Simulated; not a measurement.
# MgO: vibrational heat capacity

MgO in the hexagonal space group P6̄m2; a = 2.909 Å and c = 2.657 Å. The phonons behind the curve were computed with PBEsol by linear response on a 4 × 4 × 4 mesh of wavevectors (a plane-wave cutoff of 420 eV and 12 × 12 × 8 k-points), at the computed lattice constants.

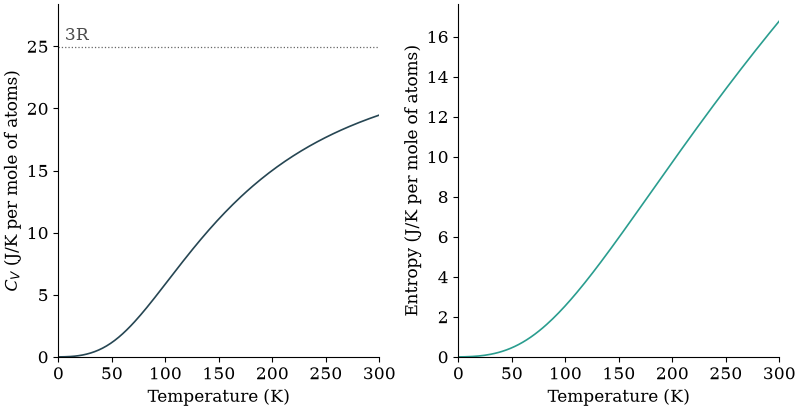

At 300 K the heat capacity is 19.5 J/K per mole of atoms, 78 % of the classical 3R = 24.9. Half of 3R is reached at 165 K. The highest phonon frequency is 666 cm⁻¹, which corresponds to 958 K: far below that temperature the stiffest modes are hardly excited. The vibrational entropy at 300 K is 16.8 J/K per mole of atoms. All of this is harmonic, at constant volume.

This is not the usual form of MgO, which has the space group Fm3̄m.

Run time: 8.9 s on 1 × NVIDIA GB200 (shared by up to 2 runs) with 16 threads of Arm Neoverse V2, shared host (DFPT phonons, PBEsol, MgO, 2 atoms, k-mesh 12×12×8, cutoff 420 eV, q-mesh 4×4×4).
